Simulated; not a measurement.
# Thermal conductivity of RbCl

RbCl in the cubic space group Fm3̄m; a = 6.377 Å. LDA force constants from the program, at the computed lattice constants; third-order terms from a 3 × 3 × 3 supercell, between atoms up to 4.7 Å apart, 17 × 17 × 17 phonon wavevectors.

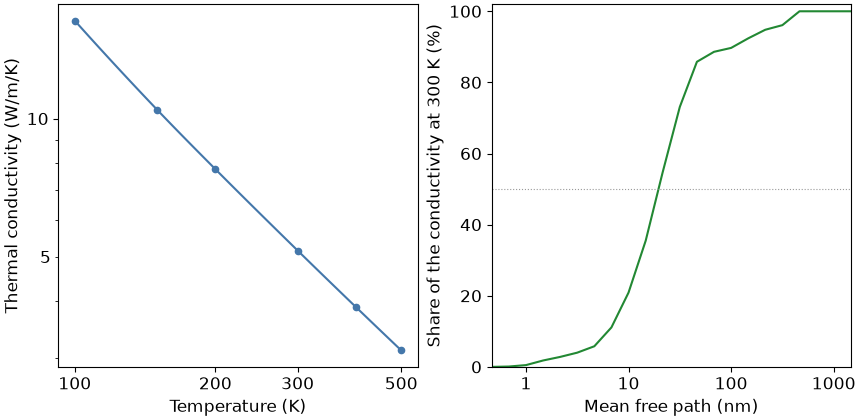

At 300 K the lattice conducts 5.2 W/m/K. From 300 K up the conductivity falls as T to the power −0.98, close to the 1/T that scattering between three phonons gives. In the relaxation-time approximation half of the heat at 300 K is carried by phonons with mean free paths under 20 nm. A film or grain of 20 nm would therefore conduct clearly worse than the bulk. Steps at the longest paths come from the finite mesh of wavevectors. Three-phonon scattering and scattering by natural isotopes are included, solved beyond the relaxation-time approximation. Four-phonon processes, which would lower the values, aren't included, nor are surfaces and defects, which limit real samples at low temperature.

Run time: 13 min on 16 threads of Arm Neoverse V2, shared host (finite-displacement phonons and thermal conductivity, LDA, RbCl, 2 atoms in the unit cell, k-mesh 6×6×6, cutoff 420 eV, q-mesh 6×6×6, third-order supercell 3×3×3, dense mesh 17×17×17).
